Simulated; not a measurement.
# Run report: Sr₃MgMn₂O₇, field-gradient calculation (part 1 of 2)

Sr₃MgMn₂O₇ (13 atoms in the cell), computed with DFT, PBE, plane-wave PAW, default files, scalar-relativistic, spin-polarised.

The structure derives from a Materials Project entry. Figures and captions count atoms from 1; the log counts them from 0 in places.

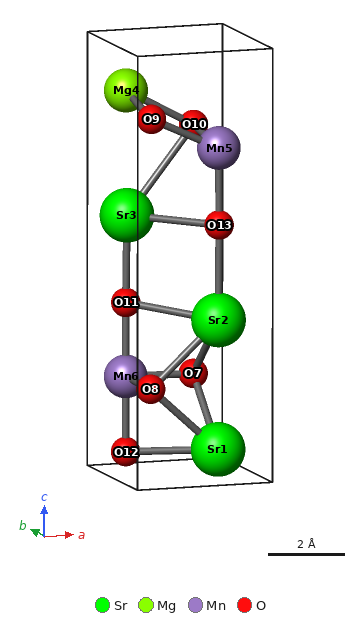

Fig. 1: The input geometry (ball-and-stick view of the cell of the calculation, seen slightly off an axis; atoms are numbered from 1 in the order of the input).

**Input**
```yaml
crystal:
  lattice:
    - [3.811635678, 0.0, 0.0]
    - [-0.000254635, 3.985358712, 0.0]
    - [-0.0407548839, -0.0055843966, 11.7241873975]
  atoms:
    - { symbol: Sr, position: [0.70430488, 0.28994856, 0.06465638] }
    - { symbol: Sr, position: [0.70793469, 0.29079486, 0.36291755] }
    - { symbol: Sr, position: [0.21477286, 0.78954816, 0.58479213] }
    - { symbol: Mg, position: [0.2079067, 0.79174953, 0.87258469] }
    - { symbol: Mn, position: [0.71006588, 0.29169, 0.75945632], spin: 4.0 }
    - { symbol: Mn, position: [0.20569783, 0.79078952, 0.21340079], spin: 4.0 }
    - { symbol: O, position: [0.70573821, 0.79063896, 0.21117965] }
    - { symbol: O, position: [0.205389, 0.29077516, 0.21235728] }
    - { symbol: O, position: [0.21136433, 0.29163011, 0.83451334] }
    - { symbol: O, position: [0.70820531, 0.79169048, 0.78488209] }
    - { symbol: O, position: [0.20703644, 0.7922267, 0.38376919] }
    - { symbol: O, position: [0.20518268, 0.79006777, 0.03995778] }
    - { symbol: O, position: [0.7126522, 0.29178019, 0.58178382] }
magnetization:
  spin_polarized: true
kpoints:
  mp_grid: { grid: [6, 6, 2] }
scf:
  occupations: { method: fermi_dirac, width: 0.02 }
hamiltonian:
  xc: pbe
  pseudopotentials: { kind: paw }
output:
  forces: true
  stress: true
  populations: true
  efg:
    quadrupole_moments_barn: { Sr: 0.305, Mg: 0.1994, Mn: 0.33, O: -0.02558 }
    contact_densities: true
  write_density: true
  write_potential: true
  elf: true
  volumetric_format: npy
```

Run as:
```bash
dft run input.yaml --threads 1 --pin off --max-ram 3072MiB --backend cpu --events-out ev --progress --plain --runs-dir out
```

**What the program printed**
```
Sr: output.efg is read without spin–orbit coupling, which moves field gradients at and beside such atoms by some per cent and up to a factor of two; PAW files take it under magnetization.noncollinear and magnetization.spin_orbit
Engine: dft, x86_64-unknown-linux-gnu
Pseudopotentials: kind: paw
Pseudopotential: Sr, paw, valence charge 10, recommended cutoff 420 eV (normal), Sr.paw
Pseudopotential: Mg, paw, valence charge 10, recommended cutoff 420 eV (normal), Mg.paw
Pseudopotential: Mn, paw, valence charge 15, recommended cutoff 420 eV (normal), Mn.paw
Pseudopotential: O, paw, valence charge 6, recommended cutoff 420 eV (normal), O.paw
Functional definition: PBE
  parameter kappa = 0.804
  parameter beta = 0.06672455060314922
  exchange = pbe_x(kappa = kappa, mu = beta*pi^2/3)
  correlation = pbe_c(beta = beta)
Crystal: 13 atoms, lattice volume = 178.099 Å³
Basis set: ecut = 420 eV, 3503 PW (Γ), exchange–correlation on 54×54×160 points (8 copies of the dense FFT grid, shifted against one another)
Bands: 73, of which v1, the nominal top of the filled ones, is band 56 counted from 1 (55 counted from 0)
Symmetry: 1 space group operations
Space group: P1 (ITA 1), of the structure as read, at distance tolerance 5.6e-5 Å
Magnetic group: BNS 1.1 (UNI 1), of the structure as read, at distance tolerance 5.6e-5 Å
k-points: 40 of 72 (time reversal used)
Non-local potential: Sr, projectors of the file, l = 0: 3, l = 1: 2, l = 2: 2
Non-local potential: Mg, projectors of the file, l = 0: 3, l = 1: 2, l = 2: 1
Non-local potential: Mn, projectors of the file, l = 0: 3, l = 1: 2, l = 2: 3, l = 3: 1
Non-local potential: O, projectors of the file, l = 0: 2, l = 1: 2, l = 2: 1
PAW form: soft (Blöchl's): semilocal exchange-correlation on the pseudo side does not see the compensation charge
PAW one-centre angular grid: Sr, 110 points (default); XC on 64 Gauss nodes
PAW one-centre angular grid: Mg, 110 points (default); XC on 64 Gauss nodes
PAW one-centre angular grid: Mn, 590 points (default); XC on 64 Gauss nodes
PAW one-centre angular grid: O, 110 points (default); XC on 64 Gauss nodes
Initial density: superposition of atomic densities (chi_scale 0.1, normalization cell, long waves kept (reshape's long-wave potential 0.93 eV rms))
Starting moments: Σ|m| = 8 μB on 2 of 13 sites
Initial wavefunctions: pseudopotential atomic-orbital guess
Functional: x = pbe(κ = 0.804, μ = 0.2195149727645171), c = pbe(β = 0.06672455060314922)
SCF iter   1: F=—  HF=-24341.537930 eV  |F-HF|=—  |Δ(HF+E_count)|=         —  Δρ=5.95e-2 (↑5.95e-2 ↓4.13e-2)  dr2=1.76e1  dr2_m=1.02e0  M=7.897 μB ∫|m|=8.181 μB  β_m=0.30  ethr=3.10e-3  ⟨swp⟩=8.1  Hψ=27241  notcnv=0  defer=50
Mixer restart at iter 1: flushing history
preconditioner: auto → Kerker (q_TF=auto, 2.525 Å⁻¹)  [metal: Δε(μ)=0.008 eV  Ē_g=12.328 eV  σ=0.020 eV  W_gap=0.10  n_scr=56 (ndim 8)  ℏωp=25.2 eV  f_vac=0.000  D(μ)=1.38/eV (n_scr^D=4)]
spin=Collinear: Kerker preconditioning applied to the charge; magnetization (m = ρ↑ − ρ↓) channel mixes plain (no charge-response kernel on spin).
SCF iter   2: F=—  HF=-24340.358395 eV  |F-HF|=—  |Δ(HF+E_count)|=    1.18e0  Δρ=3.12e-2 (↑3.12e-2 ↓2.21e-2)  dr2=6.82e0  dr2_m=3.96e-1  M=7.995 μB ∫|m|=8.245 μB  β_m=0.44  ethr=3.10e-3  ⟨swp⟩=2.9  Hψ=11959  notcnv=0  defer=670
preconditioner: auto → Resta (q_TF=auto, 2.525 Å⁻¹)  ε∞=5.0  [insulator: Δε(μ)=0.160 eV  Ē_g=12.550 eV  σ=0.020 eV  W_gap=0.55  n_scr=56 (ndim 8)  ℏωp=25.2 eV  f_vac=0.000  D(μ)=3.01/eV (n_scr^D=18)  ε∞_Penn≈5.0]
spin=Collinear: Resta preconditioning applied to the charge; magnetization (m = ρ↑ − ρ↓) channel mixes plain (no charge-response kernel on spin).
SCF iter   3: F=—  HF=-24339.524198 eV  |F-HF|=—  |Δ(HF+E_count)|=   8.34e-1  Δρ=1.12e-2 (↑1.12e-2 ↓9.88e-3)  dr2=1.63e0  dr2_m=4.15e-2  M=8.000 μB ∫|m|=8.243 μB  β_m=0.61  ethr=3.10e-3  ⟨swp⟩=3.6  Hψ=10465  notcnv=0  defer=670
SCF iter   4: F=—  HF=-24339.329936 eV  |F-HF|=—  |Δ(HF+E_count)|=   1.94e-1  Δρ=5.41e-3 (↑5.41e-3 ↓3.93e-3)  dr2=9.59e-2  dr2_m=1.02e-2  M=7.984 μB ∫|m|=8.221 μB  β_m=0.75  ethr=1.46e-3  ⟨swp⟩=3.3  Hψ=10470  notcnv=0  defer=689
SCF iter   5: F=—  HF=-24339.353366 eV  |F-HF|=—  |Δ(HF+E_count)|=   2.34e-2  Δρ=3.77e-3 (↑3.77e-3 ↓2.41e-3)  dr2=7.75e-2  dr2_m=2.82e-3  M=7.979 μB ∫|m|=8.212 μB  β_m=0.67  ethr=8.57e-5  ⟨swp⟩=3.1  Hψ=10623  notcnv=0  defer=692
SCF iter   6: F=—  HF=-24339.346727 eV  |F-HF|=—  |Δ(HF+E_count)|=         —  Δρ=2.59e-3 (↑2.59e-3 ↓9.21e-4)  dr2=1.15e-2  dr2_m=3.89e-3  M=7.966 μB ∫|m|=8.202 μB  β_m=0.67  ethr=6.92e-5  ⟨swp⟩=2.9  Hψ=8735  notcnv=0  defer=692
SCF iter   7: F=—  HF=-24339.347972 eV  |F-HF|=—  |Δ(HF+E_count)|=   1.24e-3  Δρ=6.12e-4 (↑6.12e-4 ↓4.88e-4)  dr2=1.50e-3  dr2_m=4.65e-5  M=7.968 μB ∫|m|=8.203 μB  β_m=0.64  ethr=1.03e-5  ⟨swp⟩=2.6  Hψ=11496  notcnv=0  defer=685
SCF iter   8: F=—  HF=-24339.348704 eV  |F-HF|=—  |Δ(HF+E_count)|=   7.33e-4  Δρ=6.95e-4 (↑6.95e-4 ↓2.34e-4)  dr2=1.28e-3  dr2_m=2.54e-4  M=7.964 μB ∫|m|=8.200 μB  β_m=0.70  ethr=1.34e-6  ⟨swp⟩=2.0  Hψ=10909  notcnv=0  defer=685
SCF iter   9: F=—  HF=-24339.348785 eV  |F-HF|=—  |Δ(HF+E_count)|=   8.08e-5  Δρ=1.45e-4 (↑1.45e-4 ↓1.13e-4)  dr2=9.10e-5  dr2_m=6.82e-6  M=7.962 μB ∫|m|=8.198 μB  β_m=0.73  ethr=1.14e-6  ⟨swp⟩=2.1  Hψ=8059  notcnv=0  defer=685
SCF iter  10: F=—  HF=-24339.348857 eV  |F-HF|=—  |Δ(HF+E_count)|=   7.16e-5  Δρ=8.42e-5 (↑8.42e-5 ↓5.58e-5)  dr2=2.10e-5  dr2_m=3.58e-6  M=7.961 μB ∫|m|=8.196 μB  β_m=0.81  ethr=8.13e-8  ⟨swp⟩=2.0  Hψ=10596  notcnv=0  defer=685
SCF iter  11: F=—  HF=-24339.348866 eV  |F-HF|=—  |Δ(HF+E_count)|=   9.09e-6  Δρ=3.35e-5 (↑2.07e-5 ↓3.35e-5)  dr2=3.64e-6  dr2_m=3.61e-7  M=7.960 μB ∫|m|=8.196 μB  β_m=0.84  ethr=1.88e-8  ⟨swp⟩=2.0  Hψ=9028  notcnv=0  defer=685
SCF iter  12: F=—  HF=-24348.647642 eV  |F-HF|=—  |Δ(HF+E_count)|=         —  Δρ=1.83e-1 (↑1.83e-1 ↓1.75e-1)  dr2=9.27e-2  dr2_m=5.24e1  M=1.242 μB ∫|m|=7.936 μB  β_m=1.00  ethr=3.25e-9  ⟨swp⟩=2.0  Hψ=10320  notcnv=0  defer=685
Mixer restart at iter 12: flushing history
SCF iter  13: F=—  HF=-24339.583741 eV  |F-HF|=—  |Δ(HF+E_count)|=    9.06e0  Δρ=2.94e-2 (↑9.20e-3 ↓2.94e-2)  dr2=1.63e0  dr2_m=4.39e-1  M=0.811 μB ∫|m|=8.106 μB  β_m=0.84  ethr=4.46e-5  ⟨swp⟩=4.6  Hψ=16245  notcnv=0  defer=685
SCF iter  14: F=—  HF=-24339.817778 eV  |F-HF|=—  |Δ(HF+E_count)|=   2.34e-1  Δρ=3.19e-2 (↑2.19e-2 ↓3.19e-2)  dr2=4.33e0  dr2_m=3.76e-1  M=1.566 μB ∫|m|=8.145 μB  β_m=0.50  ethr=4.46e-5  ⟨swp⟩=5.2  Hψ=18668  notcnv=0  defer=849
SCF iter  15: F=—  HF=-24339.362486 eV  |F-HF|=—  |Δ(HF+E_count)|=   4.55e-1  Δρ=7.46e-3 (↑6.64e-3 ↓7.46e-3)  dr2=3.64e-1  dr2_m=2.81e-2  M=1.334 μB ∫|m|=8.133 μB  β_m=0.77  ethr=4.46e-5  ⟨swp⟩=4.9  Hψ=14690  notcnv=0  defer=846
SCF iter  16: F=—  HF=-24339.346574 eV  |F-HF|=—  |Δ(HF+E_count)|=   1.59e-2  Δρ=1.66e-3 (↑1.37e-3 ↓1.66e-3)  dr2=5.84e-3  dr2_m=1.67e-3  M=1.211 μB ∫|m|=8.142 μB  β_m=0.74  ethr=4.46e-5  ⟨swp⟩=3.3  Hψ=11895  notcnv=0  defer=853
SCF iter  17: F=—  HF=-24339.348467 eV  |F-HF|=—  |Δ(HF+E_count)|=   1.89e-3  Δρ=1.77e-3 (↑1.36e-3 ↓1.77e-3)  dr2=8.96e-3  dr2_m=2.62e-3  M=1.171 μB ∫|m|=8.145 μB  β_m=0.81  ethr=5.21e-6  ⟨swp⟩=2.0  Hψ=9953  notcnv=0  defer=865
SCF iter  18: F=—  HF=-24339.348779 eV  |F-HF|=—  |Δ(HF+E_count)|=   3.12e-4  Δρ=8.02e-4 (↑3.13e-4 ↓8.02e-4)  dr2=9.97e-4  dr2_m=3.02e-4  M=1.189 μB ∫|m|=8.151 μB  β_m=0.74  ethr=5.21e-6  ⟨swp⟩=2.0  Hψ=8759  notcnv=0  defer=861
SCF iter  19: F=—  HF=-24339.348609 eV  |F-HF|=—  |Δ(HF+E_count)|=   1.70e-4  Δρ=4.07e-4 (↑3.10e-4 ↓4.07e-4)  dr2=5.29e-4  dr2_m=1.27e-4  M=1.186 μB ∫|m|=8.151 μB  β_m=0.73  ethr=8.90e-7  ⟨swp⟩=2.0  Hψ=10665  notcnv=0  defer=863
SCF iter  20: F=—  HF=-24339.348603 eV  |F-HF|=—  |Δ(HF+E_count)|=   5.65e-6  Δρ=1.09e-4 (↑1.09e-4 ↓4.21e-5)  dr2=3.61e-5  dr2_m=4.81e-6  M=1.192 μB ∫|m|=8.153 μB  β_m=0.86  ethr=4.73e-7  ⟨swp⟩=2.0  Hψ=8370  notcnv=0  defer=863
SCF iter  21: F=—  HF=-24339.348606 eV  |F-HF|=—  |Δ(HF+E_count)|=   2.06e-6  Δρ=2.72e-5 (↑2.72e-5 ↓2.28e-5)  dr2=4.11e-6  dr2_m=4.21e-7  M=1.189 μB ∫|m|=8.154 μB  β_m=0.79  ethr=3.22e-8  ⟨swp⟩=2.1  Hψ=8880  notcnv=0  defer=863
SCF iter  22: F=—  HF=-24339.348606 eV  |F-HF|=—  |Δ(HF+E_count)|=         —  Δρ=1.46e-5 (↑1.45e-5 ↓1.46e-5)  dr2=1.61e-6  dr2_m=1.41e-7  M=1.190 μB ∫|m|=8.154 μB  ethr=3.67e-9  ⟨swp⟩=2.0  Hψ=6659  notcnv=0  defer=863
Mixer restart at iter 22: flushing history
SCF iter  23: F=—  HF=-24339.348866 eV  |F-HF|=—  |Δ(HF+E_count)|=         —  Δρ=3.08e-5 (↑3.08e-5 ↓8.62e-6)  dr2=2.39e-6  dr2_m=3.80e-7  M=7.960 μB ∫|m|=8.196 μB  β_m=0.79  ethr=3.25e-9  ⟨swp⟩=3.6  Hψ=15708  notcnv=0  defer=685
SCF iter  24: F=—  HF=-24339.348867 eV  |F-HF|=—  |Δ(HF+E_count)|=   3.75e-7  Δρ=4.20e-5 (↑4.20e-5 ↓5.64e-6)  dr2=4.19e-6  dr2_m=6.53e-7  M=7.960 μB ∫|m|=8.196 μB  β_m=0.57  ethr=2.14e-9  ⟨swp⟩=2.2  Hψ=11257  notcnv=0  defer=672
SCF iter  25: F=—  HF=-24339.348866 eV  |F-HF|=—  |Δ(HF+E_count)|=   4.84e-7  Δρ=7.53e-6 (↑7.53e-6 ↓2.67e-6)  dr2=1.55e-7  dr2_m=2.04e-8  M=7.960 μB ∫|m|=8.196 μB  β_m=0.75  ethr=2.14e-9  ⟨swp⟩=2.0  Hψ=7053  notcnv=0  defer=672
SCF iter  26: F=—  HF=-24339.348866 eV  |F-HF|=—  |Δ(HF+E_count)|=   1.08e-8  Δρ=1.29e-6 (↑1.29e-6 ↓1.08e-6)  dr2=9.59e-9  dr2_m=2.12e-10  M=7.960 μB ∫|m|=8.196 μB  β_m=0.77  ethr=1.39e-10  ⟨swp⟩=2.0  Hψ=7673  notcnv=0  defer=672
SCF iter  27: F=-24339.348866 eV  HF=-24339.348866 eV  |F-HF|=1.96e-10  |Δ(HF+E_count)|=   4.93e-9  Δρ=4.11e-7 (↑3.53e-7 ↓4.11e-7)  dr2=1.04e-9  dr2_m=3.99e-11  M=7.960 μB ∫|m|=8.196 μB  ethr=8.56e-12  ⟨swp⟩=14.9  Hψ=45665  notcnv=0
SCF 1 converged in 27 iterations: F = -24339.348866 eV  dr2 = 1.04e-9
  greatest PAW one-centre occupation: 1.003 electrons in one spin orbital (limit 2), on the Mn atom at site 4 (counted from 0), in its partial waves of l = 1
SCF converged after 27 iterations
Magnetization: 7.9599 μB (59.9800 up, 52.0200 down)
Absolute magnetization: 8.2130 μB (∫|ρ↑−ρ↓|, with the PAW one-centre terms)
Spin contamination: 0.0781 ħ² per cell (⟨S²⟩ above its minimum at these occupations)
Per-site moments (μB) at R_I (Å): [(0.007339833188857741, 1.0616285492653639), (0.006820404617660194, 1.0584942178416181), (0.0015121686444400505, 0.9722444991149425), (0.001549081246246726, 0.8094915450487056), (3.600578859393221, 0.8310766864599072), (2.7342083746284196, 0.7861224450466247), (0.08500302892243686, 0.7861224450466247), (0.04923546442622668, 0.8219746882289847), (0.08317106139711232, 0.8422648256463354), (0.06688640159580463, 0.8310766864599072), (0.011872659777602379, 0.823943013104823), (0.014796640135680293, 0.8094915450487056), (0.09406163831914163, 0.8592937249055721)]
Free energy (F): -24339.348866 eV
Harris-Foulkes:  -24339.348866 eV  (|F-HF|=1.96e-10)
Internal energy: -24339.346114 eV  (E = F + TS)
E sigma→0 (E₀):  -24339.347490 eV
Entropy (-TS):   -0.002752 eV (-0.212 meV/atom)
Fermi energy:    10.270796 eV
--- Per-component energies (eV) ---
  E_band       = -1100.438184
  E_kinetic    = 2638.650745
  E_local      = -11550.363280  (includes V_loc(G=0)·N_el)
  E_nonlocal   = 1526.630428
  E_hartree    = 4378.221646
  E_xc         = -1296.119816
  E_vxc        = -1477.931554  (∫ρ·V_xc dr)
  E_paw        = -12082.263174  (= ΣΔE_a)
  E_vpaw       = -993.884508  (= ΣTr[D̂ρ^β])
  E_aug_tail   = 0.016848  (compensation charges beyond the density's cutoff)
  E_ewald      = -7954.119511
  E_smearing   = -0.002752  (= −TS)
  E_closure    = -0.000000  (closes the sum)
  Σ components = -24339.348866   (vs F -24339.348866, Δ=0.00e0)
--- Forces (eV/Å), atoms counted from 1 ---
  atom   1  Sr    -0.00382827     0.01363783     0.02537603
  atom   2  Sr     0.00556317    -0.00195292    -0.10702456
  atom   3  Sr    -0.02800544     0.01338761     0.10883103
  atom   4  Mg     0.00729142    -0.01210410    -0.04354889
  atom   5  Mn     0.00121951    -0.00838705    -0.02159004
  atom   6  Mn     0.01173771     0.00037216     0.02997324
  atom   7  O      0.00117301    -0.00014463     0.00653553
  atom   8  O      0.01173978     0.00174079    -0.00004251
  atom   9  O     -0.01856314    -0.00144420    -0.19234719
  atom  10  O      0.02112289    -0.00067830    -0.12436328
  atom  11  O      0.01751003    -0.01965415    -0.24364658
  atom  12  O     -0.01021893     0.01430339     0.24448880
  atom  13  O     -0.01674197     0.00092809     0.31738872
  max |Σ_I F_I| component: 3.03e-5 eV/Å
--- Stress (GPa, compression-positive) ---
       -2.679922       0.003487       0.037053
        0.003487      -3.212981       0.009995
        0.037053       0.009995      -2.391196
  P = ⅓ Tr σ = -2.7614 GPa (-27.614 kbar)
```

The run behind this (13 atoms in its input) took 5.5 min on one thread of Intel Xeon Platinum 8259CL (Skylake/Cascade Lake), with a peak memory of 1.3 GiB. The host was shared with other jobs. The program was a development build.
